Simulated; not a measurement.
# V_C in Rb2PtC2 (P-3m1): charge-transition levels and formation energies

Charge states of V_C in Rb2PtC2 (P-3m1), set against the band edges. Model: a cell of 40 host atoms with 1 C taken out.

Program: an electronic-structure code. Level of theory: place-levels on LDA runs: charge-transition levels and formation energies with image-charge correction and potential alignment at the atomic sites. Results are calculated unless marked as measured.

## (1) Starting point

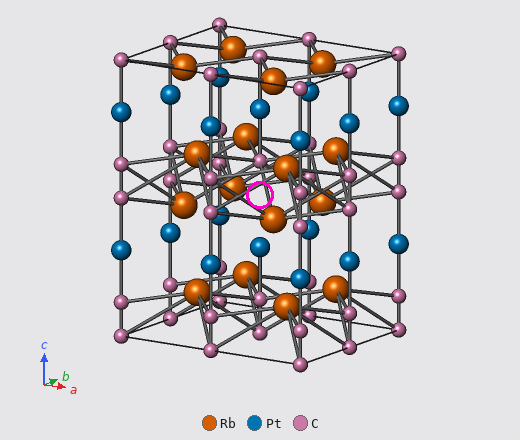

Start, viewed slightly off an axis; rubidium orange, platinum blue, carbon pink. A ring marks the centre wherever it is empty. Some periodic images of atoms are drawn too.

The cell holds 39 atoms: 16 Rb, 8 Pt and 15 C. Cell: a = 10.428 Å, b = 10.428 Å, c = 10.328 Å, α = 90.0°, β = 90.0°, γ = 120.0°. It derives from Rb2PtC2 (space group P-3m1). Nearest the centre at fractional (0.500, 0.500, 0.689): C39 at 1.27 Å, Pt38 at 1.95 Å, Rb26 at 3.05 Å, Rb36 at 3.05 Å, Rb6 at 3.05 Å, Pt33 at 3.21 Å, Rb17 at 3.50 Å, Rb37 at 3.50 Å.

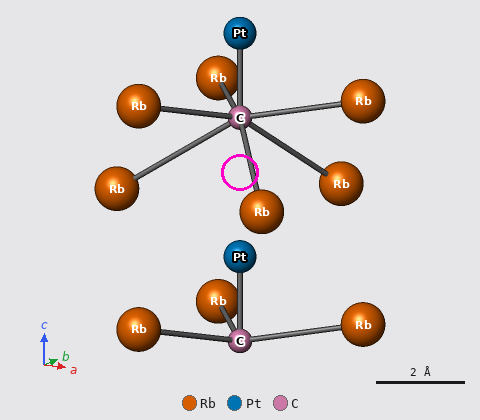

The atoms within 5 Å of the centre. A ring marks the centre wherever it is empty.

Structure file:

```xyz
39
Lattice="10.4279 0.0000 0.0000 -5.2139 9.0308 0.0000 0.0000 0.0000 10.3276" Properties=species:S:1:pos:R:3 pbc="T T T"
Rb    0.0000    3.0103    1.4300
Rb    2.6070    1.5051    3.7338
Pt    0.0000    0.0000    0.0000
C     0.0000    0.0000    3.2145
C     0.0000    0.0000    1.9493
Rb    0.0000    3.0103    6.5938
Rb    2.6070    1.5051    8.8976
Pt    0.0000    0.0000    5.1638
C     0.0000    0.0000    8.3783
C     0.0000    0.0000    7.1131
Rb   -2.6070    7.5257    1.4300
Rb    0.0000    6.0205    3.7338
Pt   -2.6070    4.5154    0.0000
C    -2.6070    4.5154    3.2145
C    -2.6070    4.5154    1.9493
Rb   -2.6070    7.5257    6.5938
Rb    0.0000    6.0205    8.8976
Pt   -2.6070    4.5154    5.1638
C    -2.6070    4.5154    8.3783
C    -2.6070    4.5154    7.1131
Rb    5.2139    3.0103    1.4300
Rb    7.8209    1.5051    3.7338
Pt    5.2139    0.0000    0.0000
C     5.2139    0.0000    3.2145
C     5.2139    0.0000    1.9493
Rb    5.2139    3.0103    6.5938
Rb    7.8209    1.5051    8.8976
Pt    5.2139    0.0000    5.1638
C     5.2139    0.0000    8.3783
C     5.2139    0.0000    7.1131
Rb    2.6070    7.5257    1.4300
Rb    5.2139    6.0205    3.7338
Pt    2.6070    4.5154    0.0000
C     2.6070    4.5154    3.2145
C     2.6070    4.5154    1.9493
Rb    2.6070    7.5257    6.5938
Rb    5.2139    6.0205    8.8976
Pt    2.6070    4.5154    5.1638
C     2.6070    4.5154    8.3783
```

Screening for the image-charge correction: ε∞ = (3.67, 3.67, 15.05), ε0 = (5.92, 5.92, 24.64), computed on the host (DFPT, LDA).

The cell's shortest repeat is 10.3 Å.

## (2) What was run first

Levels follow from differences of total energies between charge states, each relaxed by itself.

Each atom starts 0.05 Å or so off its site in a random direction: a symmetric start keeps its symmetry, and would miss off-centre moves and Jahn–Teller distortions. Forces are taken at one point at (¼, ¼, ¼). The cell holds 1 electron fewer than the neutral one, with a uniform background that keeps it neutral on the whole. The electron count is odd, so at least one spin is unpaired; this run locks the moment at 1 μB.

One state's input; the others differ in charge, spin, start and seed, and in occupations where the table says so.

qp1_M1.relax_smeared/input.yaml

```yaml
crystal:
  lattice:
    - [5.2139449, 3.0e-08, 0.0]
    - [-2.60697247, 4.51540872, 0.0]
    - [0.0, 0.0, 5.16378908]
  atoms:
    - { symbol: Rb, position: [0.33333333, 0.66666667, 0.27692564] }
    - { symbol: Rb, position: [0.66666667, 0.33333333, 0.72307436] }
    - { symbol: Pt, position: [0.0, 0.0, 0.0] }
    - { symbol: C, position: [0.0, 0.0, 0.62250056] }
    - { symbol: C, position: [0.0, 0.0, 0.37749944] }
  supercell: [2, 2, 2]
  defects: [{ vacancy: 39 }]
total_charge: 1
basis:
  ecutwfc: 420
  xc_grid: 2
hamiltonian:
  xc: lda
kpoints:
  mp_grid: { grid: [1, 1, 1], shift: [0.25, 0.25, 0.25] }
magnetization:
  spin_polarized: true
  initial_magnetization: 1
  spin_locking: { lock_magnetization: hard }
scf:
  occupations: { method: fermi_dirac, width: 0.01 }
  max_iter: 100
output:
  forces: true
  charged_corrections: { epsilon: [3.67, 3.67, 15.05], static_epsilon: [5.92, 5.92, 24.64] }
relax:
  f_tol: 0.02
  max_steps: 80
  random_displacement: { amplitude: 0.05, seed: 9880 }
checkpoint:
  write: "../qp1_M1.relax_smeared.run"
  compress: false
  write_wavefunctions: true
  write_every: 100000
```

On the command line:

```
> dft run input.yaml --threads 4 --pin off --max-ram 6594MiB --backend cpu --events-out ev --progress --plain --runs-dir out
```

The run of this state that the levels use, under LDA:

qp1_M1.point/input.yaml

```yaml
crystal:
  checkpoint: "../qp1_M1.relax_smeared.run"
  host: checkpoint
total_charge: 1
basis:
  ecutwfc: 420
  xc_grid: 2
hamiltonian:
  xc: lda
kpoints:
  mp_grid: { grid: [1, 1, 1], shift: [0.25, 0.25, 0.25] }
magnetization:
  spin_polarized: true
  initial_magnetization: 1
  spin_locking: { lock_magnetization: hard }
scf:
  occupations: { method: fermi_dirac, width: 0.01 }
  max_iter: 100
output:
  forces: true
  eigenvalues: true
  charged_corrections:
    epsilon: [3.67, 3.67, 15.05]
    static_epsilon: [5.92, 5.92, 24.64]
    defect_position: [0.5, 0.5, 0.688972]
  eigenstates: { localisation: true }
  populations: true
  efg: {}
checkpoint:
  write: "../qp1_M1.point.run"
  compress: false
  write_wavefunctions: false
  write_every: 100000
```

Relaxations under LDA at one point at (¼, ¼, ¼); times on 4 threads of Arm Neoverse V2, shared host:

```
charge  moment (μB)  occupations        outcome  steps  largest displacement against the far atoms (Å)     time
     0            0        fixed      converged      6                                            0.21  1.8 min
    +1            1        fixed  not converged      3                                               -  3.2 min
    +1            1  fermi-dirac      converged      7                                            0.13  4.3 min
    +2            0        fixed      converged      7                                            0.12     74 s
    +3            1        fixed      converged      7                                            0.14  3.8 min
```

Single points under LDA at one point at (¼, ¼, ¼); times on 4 threads of Arm Neoverse V2, shared host:

```csv
charge,moment (μB),occupations,outcome,time
0,0,fermi-dirac,converged,19 s
+1,1,fermi-dirac,converged,74 s
+2,0,fermi-dirac,converged,20 s
+3,1,fermi-dirac,converged,73 s
```

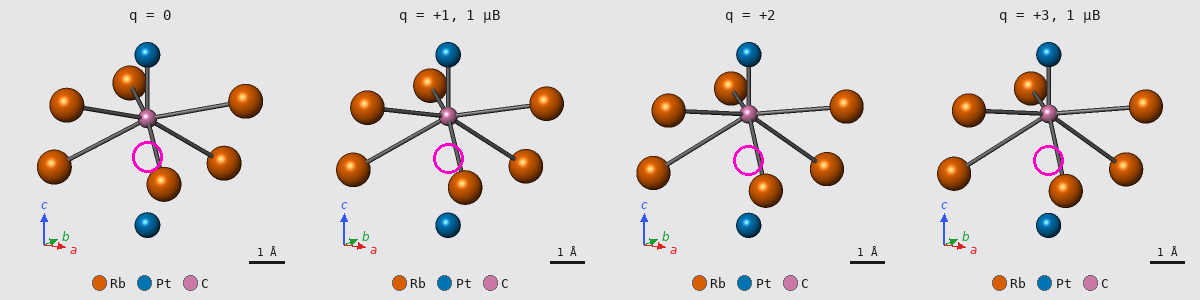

The structures near the centre after relaxation with LDA, by charge. A ring marks the centre wherever it is empty. Bonds to atoms that aren't drawn are left out.

Distances (Å) from the ideal centre to the nearest atoms after relaxation with LDA:

| charge | moment (μB) | 1. | 2. | 3. | 4. | 5. | 6. |
| --- | --- | --- | --- | --- | --- | --- | --- |
| 0 | 0 | C 1.13 | Pt 2.01 | Rb 2.94 | Rb 2.95 | Rb 2.96 | Pt 3.02 |
| +1 | 1 | C 1.25 | Pt 2.00 | Rb 3.02 | Rb 3.03 | Rb 3.03 | Pt 3.09 |
| +2 | 0 | C 1.39 | Pt 1.96 | Rb 3.07 | Rb 3.08 | Rb 3.08 | Pt 3.19 |
| +3 | 1 | C 1.41 | Pt 1.96 | Rb 3.06 | Rb 3.07 | Rb 3.07 | Pt 3.20 |

## (3) place-levels, LDA

A charged cell interacts with its images and the background, and its potential has another zero than the host's. place-levels removes the first by a point-charge model, screened by the static dielectric constant since the ions have relaxed around the charge, and the second by comparing potentials at atoms far from the defect.

The host is a run of the defect-free crystal in the same cutoffs, grids and k-points, so that basis and sampling errors cancel in part in the differences. The host is run in a cell of 5 atoms on a matching mesh. Its band edges are searched through the zone by a band path, so the gap is smaller than, or equal to, that on the mesh. Chemical potentials are energies per atom of C (diamond), run with the same functional and cutoff. Carbon is taken as diamond, which semilocal functionals can put about 0.1 eV an atom over graphite.

levels.point.yaml

```yaml
host:
  run: host.point.run
states: [q0.point.run, qp1_M1.point.run, qp2.point.run, qp3_M1.point.run]
geometry_from:
  q0.point.run: q0.relax.run
  qp1_M1.point.run: qp1_M1.relax_smeared.run
  qp2.point.run: qp2.relax.run
  qp3_M1.point.run: qp3_M1.relax.run
  host.point.run: host.relax.run
chemical_potentials:
  C:
    energy: -242.992617
    dataset: <sha256 of the dataset>
```

On the command line:

```
> dft place-levels levels.point.yaml -- --threads 4 --pin off --max-ram 6594MiB
```

Numbers of over 12 decimals in the logs are rounded to 6 here.

The program printed:

```text
[... repeated set-up lines and file paths are left out, and long positions are rounded to six places ...]
(+3/+2) 0.000 eV above the valence edge (-0.722 eV without the band-filling correction), 1.077 eV under the conduction edge
(+2/+1) 0.000 eV above the valence edge (-0.524 eV without the band-filling correction), 1.077 eV under the conduction edge
(+1/0) 0.292 eV above the valence edge, 0.785 eV under the conduction edge
formation energy of charge +3: +4.294 eV with the Fermi level at the valence edge
formation energy of charge +2: +4.294 eV with the Fermi level at the valence edge
formation energy of charge +1: +4.294 eV with the Fermi level at the valence edge
formation energy of charge 0: +4.586 eV with the Fermi level at the valence edge
  edges by lda, gap 1.077 eV; the host is sampled to repeats of 14.68 Å
  the defect's cells are sampled to repeats of 14.68 Å, like sampling
  charge +3: -152351.6469 eV with its correction of +0.587 eV, at epsilon [5.92, 5.92, 24.64], aligned at sites: -0.3598 eV, mean over 26 atomic sites at or beyond 5.16 Å from the host's site at [0.5000, 0.5000, 0.6886] by the defect at [0.5000, 0.5000, [...]
  states[3] (qp3_M1.point.run): levels filled in part (TS 0.017 eV): its energy is of no whole electron's
  charge +2: -152345.9354 eV with its correction of +0.290 eV, at epsilon [5.92, 5.92, 24.64], aligned at sites: -0.2256 eV, mean over 26 atomic sites at or beyond 5.16 Å from the host's site at [0.5000, 0.5000, 0.6886] by the defect at [0.5000, 0.5000, [...]
  states[2] (qp2.point.run): levels filled in part (TS 0.003 eV): its energy is of no whole electron's
  charge +1: -152340.0255 eV with its correction of +0.055 eV, at epsilon [5.92, 5.92, 24.64], aligned at sites: -0.1305 eV, mean over 26 atomic sites at or beyond 5.16 Å from the host's site at [0.5000, 0.5000, 0.6886] by the defect at [0.5000, 0.5000, [...]
  states[1] (qp1_M1.point.run): levels filled in part (TS 0.013 eV): its energy is of no whole electron's
  charge 0: +0.000 eV for its dipole among its images, +0.000 omitted
  states[0] (q0.point.run): levels filled in part (TS 0.028 eV): its energy is of no whole electron's
  of states[3] (qp3_M1.point.run): how wide its charge is, is not read beside other atoms or cores, and a band state would take no correction. [...]
  of states[2] (qp2.point.run): how wide its charge is, is not read beside other atoms or cores, and a band state would take no correction. [...]
  of states[1] (qp1_M1.point.run): how wide its charge is, is not read beside other atoms or cores, and a band state would take no correction. [...]
  of states[0] (q0.point.run): its displacements don't fall off away from the defect: farther atoms stand 0.033 Å off the host's places. [...]
```

Run time: 0.19 s. Hardware: 4 threads of Arm Neoverse V2, shared host.

Under LDA the gap is 1.08 eV, (+3/+2) 0.00 (with band filling), (+2/+1) 0.00 (with band filling), (+1/0) 0.29 eV.

Levels between the charges placed, in eV above the valence top:

|  | gap (eV) | (+3/+2) | (+2/+1) | (+1/0) |
| --- | --- | --- | --- | --- |
| LDA | 1.08 | 0.00 | 0.00 | 0.29 |

Corrections by state:

| charge | moment (μB) | image terms and alignment (eV) | band filling (eV) | ε used | over the lowest of its charge, as the program ranks them, band filling apart (eV) |
| --- | --- | --- | --- | --- | --- |
| +3 | 1.0 | 0.587 | -1.246 | principal values (5.92, 5.92, 24.64) | 0.000 |
| +2 | 0.0 | 0.290 | -0.524 | principal values (5.92, 5.92, 24.64) | 0.000 |
| +1 | 1.0 | 0.055 | - | principal values (5.92, 5.92, 24.64) | 0.000 |
| 0 | 0.0 | 0.000 | - | - | 0.000 |

From the program's caveats on the states, each cut to its opening words:

- charge +3 (1 μB), +2, +1 (1 μB): how wide its charge is, is not read beside other atoms or cores, and a band state would take no correction
- charge +3 (1 μB): a band-filling correction moves a carrier to the host's band edge, which changes its energy by -1.246 eV
- charge +3 (1 μB): flagged: seeded moment not kept
- charge +2: a band-filling correction moves a carrier to the host's band edge, which changes its energy by -0.524 eV
- charge +2: the far atoms show a dipole or second moment of the defect's charge, for which the correction takes or leaves out 0.094 eV: further moments aren't read, and [...]
- charge +1 (1 μB): its alignment with the host at atomic sites is doubtful: the mean over the far sites moves by -0.0547 eV from their farther parts to their nearer, more than [...]
- charge +1 (1 μB): it set out from the moments of a save, which an earlier run chose
- charge 0: its displacements don't fall off away from the defect: farther atoms stand 0.033 Å off the host's places

Chemical potentials of the elements' reference phases, run alike. Formation energy by charge state (elemental references; gap 1.08 eV):

```csv
charge,at valence top (eV),at conduction bottom (eV),correction included (eV)
+3,4.29,7.53,-0.66
+2,4.29,6.45,-0.23
+1,4.29,5.37,0.05
0,4.59,4.59,0.00
```

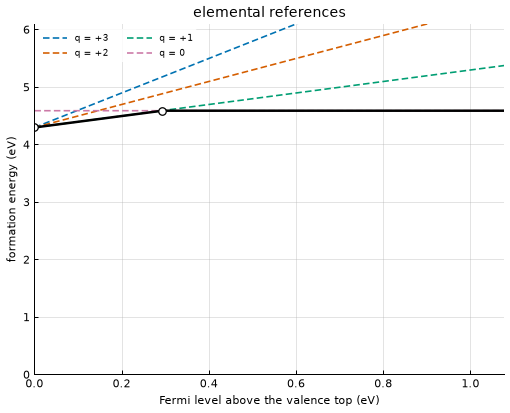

Formation energy against Fermi level; the thick line follows the lowest charge state and circles mark the transition levels.

The charge transition levels (eV, zero at the valence-band top of the host):

|  | conduction bottom | valence top |
| --- | --- | --- |
| V_C | 1.08 | 0.00 |

```
       level  energy (eV)
V_C  (+3/+2)         0.00
V_C  (+2/+1)         0.00
V_C   (+1/0)         0.29
```

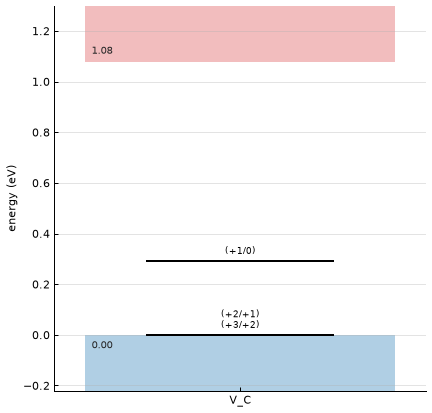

Charge transition levels. Shaded: valence and conduction bands.

## (4) Levels against the band edges, PBEsol

PBEsol on the same structure is run to see how far the result rests on the functional, though not on the errors that semilocal functionals share.

qp1_M1.pbesol/input.yaml, as its differences from qp1_M1.point/input.yaml of step 2:

```diff
@@ -8,3 +8,3 @@
 hamiltonian:
-  xc: lda
+  xc: pbesol
 kpoints:
@@ -28,4 +28,10 @@
   efg: {}
+  band_densities: [{ bands: [v1, v1] }, { bands: [c1, c1] }]
+  write_density: true
+  write_potential: true
+  volumetric_format: npy
+  elf: true
 checkpoint:
-  write: "../qp1_M1.point.run"
+  read: "../qp1_M1.relax_smeared.run"
+  write: "../qp1_M1.pbesol.run"
   compress: false
```

Elapsed: 62 s, on 4 threads; peak memory 2.3 GiB; 4 min of CPU time.

levels.pbesol.yaml

```yaml
host:
  run: host.pbesol.run
states: [q0.pbesol.run, qp1_M1.pbesol.run, qp2.pbesol.run, qp3_M1.pbesol.run]
geometry_from:
  q0.pbesol.run: q0.relax.run
  qp1_M1.pbesol.run: qp1_M1.relax_smeared.run
  qp2.pbesol.run: qp2.relax.run
  qp3_M1.pbesol.run: qp3_M1.relax.run
  host.pbesol.run: host.relax.run
chemical_potentials:
  C:
    energy: -246.667945
    dataset: <sha256 of the dataset>
```

On the command line:

```
> dft place-levels levels.pbesol.yaml -- --threads 4 --pin off --max-ram 6594MiB
```

The program printed:

```text
[...]
(+1/0) 0.298 eV above the valence edge, 0.810 eV under the conduction edge
formation energy of charge +3: +4.166 eV with the Fermi level at the valence edge
formation energy of charge +2: +4.166 eV with the Fermi level at the valence edge
formation energy of charge +1: +4.166 eV with the Fermi level at the valence edge
formation energy of charge 0: +4.464 eV with the Fermi level at the valence edge
  edges by pbesol, gap 1.107 eV; the host is sampled to repeats of 14.68 Å
[... the lines on each state left out ...]
```

Wall time 0.19 s (4 threads).

Under PBEsol the gap is 1.11 eV, (+3/+2) 0.00 (with band filling), (+2/+1) 0.00 (with band filling), (+1/0) 0.30 eV; the stage before (LDA) gave a gap of 1.08 eV and levels within 0.01 eV of these.

## (5) Another choice

In this try the input is made faulty on purpose, to show what that does.

A choice is tested by changing it alone.

levels.try0.yaml is levels.point.yaml with these lines changed:

```diff
+epsilon: [3.67, 3.67, 15.05]
+static_epsilon: [3.67, 3.67, 15.05]
```

On the command line:

```
> dft place-levels levels.try0.yaml -- --threads 4 --pin off --max-ram 6594MiB
```

The program printed:

```text
[...]
(+1/0) 0.228 eV above the valence edge, 0.850 eV under the conduction edge
formation energy of charge +3: +4.358 eV with the Fermi level at the valence edge
formation energy of charge +2: +4.358 eV with the Fermi level at the valence edge
formation energy of charge +1: +4.358 eV with the Fermi level at the valence edge
formation energy of charge 0: +4.586 eV with the Fermi level at the valence edge
  edges by lda, gap 1.077 eV; the host is sampled to repeats of 14.68 Å
[... the lines on each state left out ...]
```

It took 0.2 s on 4 threads of Arm Neoverse V2, shared host.

The change: the electronic dielectric constant for relaxed ions.

Levels in eV above the valence top; the changed ones are not the defect's:

```
           gap (eV)  (+3/+2)  (+2/+1)  (+1/0)
  changed      1.08     0.00     0.00    0.23
as set up      1.08     0.00     0.00    0.29
```

The largest shift is 0.06 eV, band-filling terms included.

## (6) Side by side

Levels between neighbouring charges, in eV above each run's own valence top:

```
                                     gap (eV)  (+3/+2)  (+2/+1)  (+1/0)  CPU time a state at this stage (restarts are quicker than cold starts)
                     LDA, (¼, ¼, ¼)      1.08     0.00     0.00    0.29                                                                   3 min
PBEsol on LDA structures, (¼, ¼, ¼)      1.11     0.00     0.00    0.30                                                                 2.9 min
```

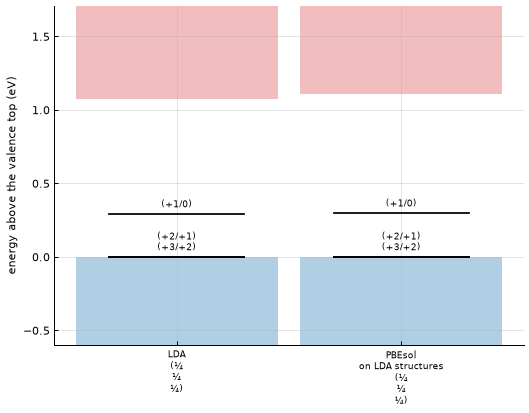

Levels between stable charges at each rung, each against its own band edges (shaded).

## (7) Results

```yaml
gap_of_the_host: 1.08 eV (LDA)
level_plus_3_plus_2: 0.00 eV above the valence top (-0.72 eV above the valence top without the band-filling term)
level_plus_2_plus_1: 0.00 eV above the valence top (-0.52 eV above the valence top without the band-filling term)
level_plus_1_over_0: 0.29 eV above the valence top
lowest_of_the_charges_placed_just_above_the_valence_top_0p02_ev: +1
lowest_of_the_charges_placed_just_below_the_conduction_bottom_0p02_ev: 0
lowest_formation_energy_at_mid_gap_of_the_charges_run_elemental_references: 4.59 eV
```

Of the charges placed (0, +1, +2 and +3), the lowest changes at 0.29 eV (+1/0) above the valence top, in a gap of 1.08 eV. Charges below 0 were not placed, so these runs say nothing of levels that involve them. States placed: +3 at 1 μB; +2 at 0 μB; +1 at 1 μB; 0 at 0 μB. Other spin states or structures, where not listed, weren't placed. The program finds carriers beyond a band edge of the host and adds a band-filling term at charge +2 (-0.52 eV) and +3 (-1.25 eV); steps to such a charge show no bound level, and a defect level inside a band would be read the same way. Charge 0 and +2 ran without spin polarisation alone, with filled and empty levels under 1 eV apart; a triplet, if lower, would move its levels. The program doubts the alignment of potentials for at least one state, a sign that the cell is small. Keep in mind: one k-point off the zone centre stands for the whole zone; LDA makes the gap too small and tends to spread out bound carriers; spin–orbit coupling, which can matter with heavy atoms, is left out.

[Logs are printed without paths, hosts, clocks, repeated set-up lines and the standing remarks that a program may print on its own settings, such as how far it seeks lower states.]

[Hosts, paths, dates, database ids (printed as entryN), source tags and the programs' standing remarks are cut or masked in the printed files.]

[Where a table of states has a column of steps, it counts the stored structures, which are thinned; the runs took as many ionic steps or more.]

[A defect's name tells the site on which it was built; relaxed atoms can leave that site.]

[For some hosts the program warned that the k-mesh of the response run may be too coarse for force constants and the static dielectric constant; such warnings are not shown here.]
